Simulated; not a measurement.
# C5H10CuN3: one molecule under many settings

How do the results and run time of C5H10CuN3 respond when the settings are drawn wide?

Computed with an electronic-structure code, Gaussian basis. Level: the settings change from run to run.

## (1) The molecule

The geometry comes from an earlier relaxation with PBE0-D4 in a triple-zeta def2 set; it is a stationary point, not always the lowest conformer.

SMILES `Cn1ccn(C)[c+]1[Cu-][NH2]`, 19 atoms, charge 0, spin multiplicity 1.

Atoms are counted from 1 here; the program's logs count them from 0.

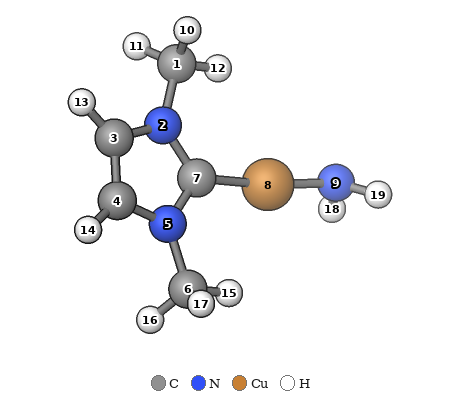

The structure; carbon grey, nitrogen blue, copper orange, hydrogen white; atoms are numbered from 1 in the order of the file.

## (2) CAM-B3LYP/pcseg-2

This run has atoms shaken by 0.08 Å, finite nuclei, a point charge of 0.50 e beside it, high accuracy.

in.yaml reads:

```yaml
crystal:
  periodic: [false, false, false]
  atoms:
    - {symbol: C, position_ang: [2.026245, -1.023204, -0.820753]}
    - {symbol: N, position_ang: [0.797753, -0.416020, -0.985662]}
    - {symbol: C, position_ang: [0.434621, 0.324912, -2.026645]}
    - {symbol: C, position_ang: [-0.644070, 1.101818, -1.921321]}
    - {symbol: N, position_ang: [-0.869423, 0.760009, -0.724930]}
    - {symbol: C, position_ang: [-2.050790, 1.317501, 0.198225]}
    - {symbol: C, position_ang: [0.008184, -0.096347, 0.042273]}
    - {symbol: Cu, position_ang: [-0.063593, -0.682671, 1.653834]}
    - {symbol: N, position_ang: [0.312249, -1.119770, 3.338628]}
    - {symbol: H, position_ang: [2.939041, -0.552458, -0.902953]}
    - {symbol: H, position_ang: [1.918861, -2.017013, -1.543245]}
    - {symbol: H, position_ang: [2.052644, -1.458283, 0.276582]}
    - {symbol: H, position_ang: [1.098218, 0.102900, -3.027673]}
    - {symbol: H, position_ang: [-1.242834, 1.646412, -2.610659]}
    - {symbol: H, position_ang: [-2.022704, 1.037380, 1.066621]}
    - {symbol: H, position_ang: [-3.021225, 1.031108, -0.447627]}
    - {symbol: H, position_ang: [-2.054123, 2.466734, 0.075916]}
    - {symbol: H, position_ang: [-0.599300, -1.847627, 3.702729]}
    - {symbol: H, position_ang: [0.386623, -0.631257, 4.245255]}
basis:
  gaussian: {orbitals: pcseg-2, nuclear_model: gaussian, point_charges: [{charge: 0.50, position_ang: [6.539, -0.781, -0.960]}]}
hamiltonian: {xc: {name: CAM-B3LYP}}
accuracy: high
```

Launch:

```sh
> dft run in.yaml --threads 4 --pin off --events-out ev --progress --plain --max-ram 46080MiB --backend cuda --devices 0, --max-vram 37GiB
```

Standard output:

```text
Functional definition: CAM-B3LYP
  name "CAM-B3LYP"
  cite "Yanai, Tew & Handy, Chem. Phys. Lett. 393, 51 (2004) doi:10.1016/j.cplett.2004.06.011"
  cite "Iikura, Tsuneda, Yanai & Hirao, J. Chem. Phys. 115, 3540 (2001) doi:10.1063/1.1383587"
  cite "Becke, Phys. Rev. A 38, 3098 (1988) doi:10.1103/PhysRevA.38.3098"
  cite "Lee, Yang & Parr, Phys. Rev. B 37, 785 (1988) doi:10.1103/PhysRevB.37.785"
  cite "Vosko, Wilk & Nusair, Can. J. Phys. 58, 1200 (1980) doi:10.1139/p80-159"
  parameter alpha = 0.19
  parameter beta = 0.46
  parameter omega = 0.33/bohr
  parameter ac = 0.81
  # Exact exchange under (alpha + beta erf(omega r))/r, Becke's under what is left of 1/r.
  exchange = (1 - alpha - beta)*b88_x + beta*b88_x_sr(omega) + alpha*exact_x + beta*exact_x_lr(omega)
  correlation = (1 - ac)*vwn5_c + ac*lyp_c
8258 factors; integrals over basis functions are off by at most 1.9e-7 eV
877 factors; integrals over basis functions are off by at most 2.5e-9 eV
mean field evaluation 1: about -54440.7895 eV, gradient 8.9e1 eV
mean field evaluation 2: about -54368.3715 eV, gradient 2.3e2 eV
mean field evaluation 4: about -54455.6101 eV, gradient 2.1e1 eV
mean field evaluation 8: about -54456.2595 eV, gradient 1.0e0 eV
mean field evaluation 16: about -54456.6490 eV, gradient 3.0e-3 eV
mean field evaluation 32: about -54456.6490 eV, gradient 7.7e-8 eV
mean field -54456.64900052 eV, -2001.2449387265 hartree, gradient 7.7e-8 eV, S^2 0.000000; 0 other end points of the search recorded, 0 dependent functions left out
reference -54456.64903000 eV, -2001.2449398099 hartree; 45, 45 occupied and 391, 391 virtual orbitals, 8258 factors
Total energy: -54456.64903000 eV, -2001.2449398099 hartree
```

It took 30 s on 1 × H100 (card shared with other runs) with 4 threads of AMD EPYC 7R13, shared host; peak host memory 2 GiB.

## (3) wB97/cc-pVTZ-DK

Options: coordinates scaled by 0.92.

in.yaml reads:

```yaml
crystal:
  periodic: [false, false, false]
  atoms:
    - {symbol: C, position_ang: [1.872646, -1.050933, -0.736254]}
    - {symbol: N, position_ang: [0.817040, -0.259643, -0.895010]}
    - {symbol: C, position_ang: [0.512874, 0.325733, -1.972612]}
    - {symbol: C, position_ang: [-0.524662, 0.969872, -1.743056]}
    - {symbol: N, position_ang: [-0.818841, 0.755966, -0.532850]}
    - {symbol: C, position_ang: [-1.870599, 1.273068, 0.092091]}
    - {symbol: C, position_ang: [0.002078, -0.004947, 0.010509]}
    - {symbol: Cu, position_ang: [0.026576, -0.589330, 1.647468]}
    - {symbol: N, position_ang: [0.184021, -1.234206, 3.192555]}
    - {symbol: H, position_ang: [2.720804, -0.543332, -0.912712]}
    - {symbol: H, position_ang: [1.818635, -1.836501, -1.359263]}
    - {symbol: H, position_ang: [1.872322, -1.377857, 0.211131]}
    - {symbol: H, position_ang: [1.049463, 0.238363, -2.800847]}
    - {symbol: H, position_ang: [-1.067479, 1.552631, -2.332334]}
    - {symbol: H, position_ang: [-1.858779, 0.937527, 1.036434]}
    - {symbol: H, position_ang: [-2.721904, 0.983023, -0.354520]}
    - {symbol: H, position_ang: [-1.820014, 2.275934, 0.093549]}
    - {symbol: H, position_ang: [-0.504862, -1.796274, 3.473802]}
    - {symbol: H, position_ang: [0.310707, -0.619113, 3.881921]}
basis:
  gaussian: {orbitals: cc-pVTZ-DK}
hamiltonian: {xc: {name: wB97}}
output: {forces: true}
```

Launched as before.

Standard output, shortened:

```text
Functional definition: wB97
  name "wB97"
  cite "Chai & Head-Gordon, J. Chem. Phys. 128, 084106 (2008) doi:10.1063/1.2834918"
  cite "Becke, J. Chem. Phys. 107, 8554 (1997) doi:10.1063/1.475007"
[...]
  # The coefficients of nought are those of the uniform gas.
[...]
      + integral(e_c_pw_opposite_spin*poly(b97_u_opposite, 1, cos1, cos2, cos3, cos4))
2491 factors; their error is unknown
676 factors; integrals over basis functions are off by at most 2.9e-5 eV
[...]
mean field -54854.38910916 eV, -2015.8616181213 hartree, gradient 6.3e-5 eV, S^2 0.000000; 0 other end points of the search recorded, 0 dependent functions left out
[...]
reference -54854.38909264 eV, -2015.8616175140 hartree; 45, 45 occupied and 403, 403 virtual orbitals, 2491 factors
Total energy: -54854.38909264 eV, -2015.8616175140 hartree
Relativity: scalar
[...]
Atom 9 at     2.720804    -0.543332    -0.912712 Å, force     3.413526     1.763166    -0.634328 eV/Å
Atom 10 at     1.818635    -1.836501    -1.359263 Å, force     0.002989    -3.125630    -2.322411 eV/Å
Atom 11 at     1.872322    -1.377857     0.211131 Å, force     0.321628    -1.443560     3.530726 eV/Å
Atom 12 at     1.049463     0.238363    -2.800847 Å, force     2.248206    -0.356457    -3.498037 eV/Å
Atom 13 at    -1.067479     1.552631    -2.332334 Å, force    -2.273398     2.451584    -2.499507 eV/Å
Atom 14 at    -1.858779     0.937527     1.036434 Å, force    -0.276645    -1.071546     3.648692 eV/Å
Atom 15 at    -2.721904     0.983023    -0.354520 Å, force    -3.423866    -0.995309    -1.564427 eV/Å
Atom 16 at    -1.820014     2.275934     0.093549 Å, force    -0.014927     3.891691     0.129231 eV/Å
Atom 17 at    -0.504862    -1.796274     3.473802 Å, force    -3.266857    -3.080786     1.429392 eV/Å
Atom 18 at     0.310707    -0.619113     3.881921 Å, force     0.931510     2.978175     3.529554 eV/Å
Dipole moment:    -0.177442     0.581596    -1.323235 e Å
```

Wall time 15 s (1 × H100 (card shared with other runs) with 4 threads of AMD EPYC 7R13, shared host); peak host memory 1.1 GiB.

Largest force 6.190 eV/Å, dipole 6.99 D.

## (4) wB97X-V/pcseg-2

Set apart from the defaults: atoms shaken by 0.03 Å, a point charge of -1.00 e beside it, the search for lower states set to full.

in.yaml reads:

```yaml
crystal:
  periodic: [false, false, false]
  atoms:
    - {symbol: C, position_ang: [2.023959, -1.199025, -0.755984]}
    - {symbol: N, position_ang: [0.886339, -0.293844, -0.993055]}
    - {symbol: C, position_ang: [0.590078, 0.370693, -2.162953]}
    - {symbol: C, position_ang: [-0.585878, 1.080874, -1.902978]}
    - {symbol: N, position_ang: [-0.895091, 0.799238, -0.614638]}
    - {symbol: C, position_ang: [-2.087025, 1.374324, 0.085022]}
    - {symbol: C, position_ang: [-0.003129, -0.022708, -0.004203]}
    - {symbol: Cu, position_ang: [0.033478, -0.623499, 1.780372]}
    - {symbol: N, position_ang: [0.238563, -1.358972, 3.481622]}
    - {symbol: H, position_ang: [2.998156, -0.549030, -0.996093]}
    - {symbol: H, position_ang: [2.021397, -2.035374, -1.507575]}
    - {symbol: H, position_ang: [2.031281, -1.546054, 0.208887]}
    - {symbol: H, position_ang: [1.134733, 0.237997, -3.058710]}
    - {symbol: H, position_ang: [-1.158729, 1.716835, -2.515226]}
    - {symbol: H, position_ang: [-2.006140, 1.004117, 1.142904]}
    - {symbol: H, position_ang: [-2.955744, 1.075172, -0.354417]}
    - {symbol: H, position_ang: [-2.004161, 2.461280, 0.081927]}
    - {symbol: H, position_ang: [-0.515652, -1.949067, 3.792406]}
    - {symbol: H, position_ang: [0.342575, -0.710057, 4.220399]}
basis:
  gaussian: {orbitals: pcseg-2, point_charges: [{charge: -1.00, position_ang: [6.646, -0.936, 0.413]}]}
hamiltonian: {xc: {name: wB97X-V}}
scf: {lower_state_search: full}
output: {forces: true}
```

The command is unchanged.

Standard output, shortened:

```text
Functional definition: wB97X-V
  name "wB97X-V"
  cite "Mardirossian & Head-Gordon, Phys. Chem. Chem. Phys. 16, 9904 (2014) doi:10.1039/C3CP54374A"
  cite "Becke, J. Chem. Phys. 107, 8554 (1997) doi:10.1063/1.475007"
  cite "Vydrov & Van Voorhis, J. Chem. Phys. 133, 244103 (2010) doi:10.1063/1.3521275"
[...]
      + integral(e_c_pw_opposite_spin*poly(b97_u_opposite, cos0, cos1)) + vv10(b, c)
2259 factors; their error is unknown
548 factors; integrals over basis functions are off by at most 7.9e-6 eV
[...]
mean field -54456.17778123 eV, -2001.2276217372 hartree, gradient 4.2e-5 eV, S^2 0.000000; 2 other end points of the search recorded, 0 dependent functions left out
[...]
reference -54456.17777797 eV, -2001.2276216175 hartree; 45, 45 occupied and 391, 391 virtual orbitals, 2259 factors
Total energy: -54456.17777797 eV, -2001.2276216175 hartree
[...]
Atom 9 at     2.998156    -0.549030    -0.996093 Å, force    -1.857616    -1.685823     0.873789 eV/Å
Atom 10 at     2.021397    -2.035374    -1.507575 Å, force    -0.172318     0.680640     0.803058 eV/Å
Atom 11 at     2.031281    -1.546054     0.208887 Å, force    -0.026954    -0.720291     2.348747 eV/Å
Atom 12 at     1.134733     0.237997    -3.058710 Å, force     0.545105     0.004503    -0.625066 eV/Å
Atom 13 at    -1.158729     1.716835    -2.515226 Å, force    -0.542929     0.580838    -0.586232 eV/Å
Atom 14 at    -2.006140     1.004117     1.142904 Å, force    -0.270121     0.365632    -0.977480 eV/Å
Atom 15 at    -2.955744     1.075172    -0.354417 Å, force    -2.463284    -0.981045    -1.301568 eV/Å
Atom 16 at    -2.004161     2.461280     0.081927 Å, force    -0.040972     0.044289     0.010309 eV/Å
Atom 17 at    -0.515652    -1.949067     3.792406 Å, force    -0.261166    -0.376006    -0.019313 eV/Å
Atom 18 at     0.342575    -0.710057     4.220399 Å, force     0.367291     0.882272     0.873295 eV/Å
Dipole moment:     0.076035     0.599514    -1.520003 e Å
```

It took 29 s on 1 × H100 (card shared with other runs) with 4 threads of AMD EPYC 7R13, shared host; peak host memory 1.2 GiB.

Largest force 5.616 eV/Å, dipole 7.86 D.

## (5) wB97/def2-TZVP

Options: finite nuclei.

in.yaml reads:

```yaml
crystal:
  periodic: [false, false, false]
  atoms:
    - {symbol: C, position_ang: [2.035485, -1.142319, -0.800276]}
    - {symbol: N, position_ang: [0.888087, -0.282221, -0.972837]}
    - {symbol: C, position_ang: [0.557472, 0.354058, -2.144144]}
    - {symbol: C, position_ang: [-0.570285, 1.054209, -1.894626]}
    - {symbol: N, position_ang: [-0.890044, 0.821702, -0.579185]}
    - {symbol: C, position_ang: [-2.033259, 1.383770, 0.100099]}
    - {symbol: C, position_ang: [0.002259, -0.005377, 0.011423]}
    - {symbol: Cu, position_ang: [0.028887, -0.640576, 1.790726]}
    - {symbol: N, position_ang: [0.200023, -1.341528, 3.470169]}
    - {symbol: H, position_ang: [2.957396, -0.590578, -0.992079]}
    - {symbol: H, position_ang: [1.976777, -1.996197, -1.477459]}
    - {symbol: H, position_ang: [2.035133, -1.497671, 0.229491]}
    - {symbol: H, position_ang: [1.140721, 0.259091, -3.044399]}
    - {symbol: H, position_ang: [-1.160303, 1.687642, -2.535146]}
    - {symbol: H, position_ang: [-2.020412, 1.019051, 1.126559]}
    - {symbol: H, position_ang: [-2.958592, 1.068504, -0.385348]}
    - {symbol: H, position_ang: [-1.978276, 2.473842, 0.101684]}
    - {symbol: H, position_ang: [-0.548763, -1.952471, 3.775871]}
    - {symbol: H, position_ang: [0.337725, -0.672949, 4.219479]}
basis:
  gaussian: {orbitals: def2-TZVP, nuclear_model: gaussian}
hamiltonian: {xc: {name: wB97}}
output: {forces: true}
```

Same command.

Standard output, shortened:

```text
Functional definition: wB97
  name "wB97"
  cite "Chai & Head-Gordon, J. Chem. Phys. 128, 084106 (2008) doi:10.1063/1.2834918"
  cite "Becke, J. Chem. Phys. 107, 8554 (1997) doi:10.1063/1.475007"
[...]
  # The coefficients of nought are those of the uniform gas.
[...]
      + integral(e_c_pw_opposite_spin*poly(b97_u_opposite, 1, cos1, cos2, cos3, cos4))
2258 factors; their error is unknown
685 factors; integrals over basis functions are off by at most 2.4e-5 eV
[...]
mean field -54464.85028397 eV, -2001.5463303345 hartree, gradient 5.6e-5 eV, S^2 0.000000; 0 other end points of the search recorded, 0 dependent functions left out
[...]
reference -54464.85026767 eV, -2001.5463297353 hartree; 45, 45 occupied and 308, 308 virtual orbitals, 2258 factors
Total energy: -54464.85026767 eV, -2001.5463297353 hartree
[...]
Atom 9 at     2.957396    -0.590578    -0.992079 Å, force     0.020121     0.015655    -0.002598 eV/Å
Atom 10 at     1.976777    -1.996197    -1.477459 Å, force    -0.004780    -0.020245    -0.014975 eV/Å
Atom 11 at     2.035133    -1.497671     0.229491 Å, force     0.035073    -0.030997     0.018879 eV/Å
Atom 12 at     1.140721     0.259091    -3.044399 Å, force     0.060450    -0.019759    -0.064806 eV/Å
Atom 13 at    -1.160303     1.687642    -2.535146 Å, force    -0.060425     0.055723    -0.039184 eV/Å
Atom 14 at    -2.020412     1.019051     1.126559 Å, force    -0.038622     0.017793     0.026608 eV/Å
Atom 15 at    -2.958592     1.068504    -0.385348 Å, force    -0.020641    -0.010231    -0.010183 eV/Å
Atom 16 at    -1.978276     2.473842     0.101684 Å, force     0.003870     0.024942     0.002044 eV/Å
Atom 17 at    -0.548763    -1.952471     3.775871 Å, force     0.036298    -0.017442     0.013384 eV/Å
Atom 18 at     0.337725    -0.672949     4.219479 Å, force     0.025666    -0.033590     0.007601 eV/Å
Dipole moment:    -0.194023     0.655598    -1.503750 e Å
```

It took 11 s on 1 × H100 (card shared with other runs) with 4 threads of AMD EPYC 7R13, shared host; peak host memory 1 GiB.

Largest force 0.292 eV/Å, dipole 7.93 D.

## (6) r2SCAN0/aug-cc-pVDZ

Set apart from the defaults: high accuracy.

Changes to in.yaml since step 5:

```diff
@@ -23,4 +23,4 @@
 basis:
-  gaussian: {orbitals: def2-TZVP, nuclear_model: gaussian}
-hamiltonian: {xc: {name: wB97}}
-output: {forces: true}
+  gaussian: {orbitals: aug-cc-pVDZ}
+hamiltonian: {xc: {name: r2SCAN0}}
+accuracy: high
```

Same command.

Standard output, shortened:

```text
Functional definition: r2SCAN0
  name "r2SCAN0"
  cite "Bursch, Neugebauer, Ehlert & Grimme, J. Chem. Phys. 156, 134105 (2022) doi:10.1063/5.0086040"
  cite "Furness, Kaplan, Ning, Perdew & Sun, J. Phys. Chem. Lett. 11, 8208 (2020) doi:10.1021/acs.jpclett.0c02405"
  cite "Furness, Kaplan, Ning, Perdew & Sun, J. Phys. Chem. Lett. 11, 9248 (2020) doi:10.1021/acs.jpclett.0c03077"
  parent r2scan
[...]
6567 factors; integrals over basis functions are off by at most 4.4e-9 eV
[...]
mean field -54452.99466010 eV, -2001.1106441934 hartree, gradient 2.2e-8 eV, S^2 0.000000; 0 other end points of the search recorded, 0 dependent functions left out
reference -54452.99466367 eV, -2001.1106443245 hartree; 45, 45 occupied and 288, 288 virtual orbitals, 6567 factors
Total energy: -54452.99466367 eV, -2001.1106443245 hartree
```

It took 23 s on 1 × H100 (card shared with other runs) with 4 threads of AMD EPYC 7R13, shared host; peak host memory 1.8 GiB.

## (7) r2SCANh/6-31G*

Set apart from the defaults: atoms shaken by 0.08 Å, a point charge of 0.50 e beside it, D3(BJ) dispersion.

in.yaml reads:

```yaml
crystal:
  periodic: [false, false, false]
  atoms:
    - {symbol: C, position_ang: [2.090866, -1.044161, -0.899743]}
    - {symbol: N, position_ang: [0.844114, -0.390296, -0.893859]}
    - {symbol: C, position_ang: [0.541850, 0.431784, -2.149152]}
    - {symbol: C, position_ang: [-0.502765, 0.913889, -1.953448]}
    - {symbol: N, position_ang: [-0.948710, 0.899728, -0.529374]}
    - {symbol: C, position_ang: [-2.008553, 1.317749, -0.024274]}
    - {symbol: C, position_ang: [-0.109120, -0.054753, 0.058114]}
    - {symbol: Cu, position_ang: [0.036573, -0.765789, 1.719514]}
    - {symbol: N, position_ang: [0.226343, -1.388698, 3.371092]}
    - {symbol: H, position_ang: [2.984432, -0.501990, -1.049700]}
    - {symbol: H, position_ang: [1.779436, -2.112495, -1.665734]}
    - {symbol: H, position_ang: [2.032109, -1.380186, 0.177995]}
    - {symbol: H, position_ang: [1.156051, 0.309206, -3.118080]}
    - {symbol: H, position_ang: [-1.073298, 1.634481, -2.528445]}
    - {symbol: H, position_ang: [-1.849275, 0.983735, 1.261038]}
    - {symbol: H, position_ang: [-3.050800, 1.067586, -0.330454]}
    - {symbol: H, position_ang: [-1.885496, 2.611831, -0.076131]}
    - {symbol: H, position_ang: [-0.498133, -2.154697, 3.648641]}
    - {symbol: H, position_ang: [0.471063, -0.502177, 4.122533]}
basis:
  gaussian: {orbitals: "6-31G*", point_charges: [{charge: 0.50, position_ang: [7.260, -0.104, 0.533]}]}
hamiltonian: {xc: {name: r2SCANh}, dispersion: d3bj}
output: {forces: true}
```

Launch:

```sh
> dft run in.yaml --threads 4 --pin off --events-out ev --progress --plain --max-ram 46080MiB --backend cpu
```

Standard output, shortened:

```text
Warning: the engine holds no damping parameters fitted to this dispersion correction and functional, so the run takes those fitted to r2scanh beside the three-body term, which d3bj leaves out (hamiltonian.dispersion, under Limitations)
Functional definition: r2SCANh
  name "r2SCANh"
  cite "Bursch, Neugebauer, Ehlert & Grimme, J. Chem. Phys. 156, 134105 (2022) doi:10.1063/5.0086040"
  cite "Furness, Kaplan, Ning, Perdew & Sun, J. Phys. Chem. Lett. 11, 8208 (2020) doi:10.1021/acs.jpclett.0c02405"
  cite "Furness, Kaplan, Ning, Perdew & Sun, J. Phys. Chem. Lett. 11, 9248 (2020) doi:10.1021/acs.jpclett.0c03077"
  parent r2scan
[...]
1777 factors; integrals over basis functions are off by at most 9.0e-4 eV
[...]
mean field -54437.38491979 eV, -2000.5369968176 hartree, gradient 4.9e-5 eV, S^2 0.000000; 0 other end points of the search recorded, 0 dependent functions left out
[...]
reference -54437.38493513 eV, -2000.5369973811 hartree; 45, 45 occupied and 131, 131 virtual orbitals, 1777 factors
[...]
Atom 8 at     0.226343    -1.388698     3.371092 Å, force     0.010637     1.313022     2.013100 eV/Å
Atom 9 at     2.984432    -0.501990    -1.049700 Å, force     0.788763     0.818385    -0.864807 eV/Å
Atom 10 at     1.779436    -2.112495    -1.665734 Å, force     2.145181     3.106850     2.199878 eV/Å
Atom 11 at     2.032109    -1.380186     0.177995 Å, force     0.974323    -0.525753    -0.806689 eV/Å
Atom 12 at     1.156051     0.309206    -3.118080 Å, force    -1.024644     0.196313     2.022765 eV/Å
Atom 13 at    -1.073298     1.634481    -2.528445 Å, force    -0.039028    -0.248628    -0.344874 eV/Å
Atom 14 at    -1.849275     0.983735     1.261038 Å, force    -0.913602     1.119006    -3.525697 eV/Å
Atom 15 at    -3.050800     1.067586    -0.330454 Å, force     0.835748    -0.280805    -0.224031 eV/Å
Atom 16 at    -1.885496     2.611831    -0.076131 Å, force    -1.166578    -3.158615     0.535520 eV/Å
Atom 17 at    -0.498133    -2.154697     3.648641 Å, force     1.728556     2.359883     0.341306 eV/Å
Atom 18 at     0.471063    -0.502177     4.122533 Å, force    -1.565563    -3.840988    -2.165722 eV/Å
Dipole moment:    -0.158268     0.481862    -1.215393 e Å
```

It took 7.5 s on 4 threads of AMD EPYC 7R13, shared host; peak memory 0.7 GiB.

Largest force 18.633 eV/Å, dipole 6.33 D.

[end of part 1 of 2]
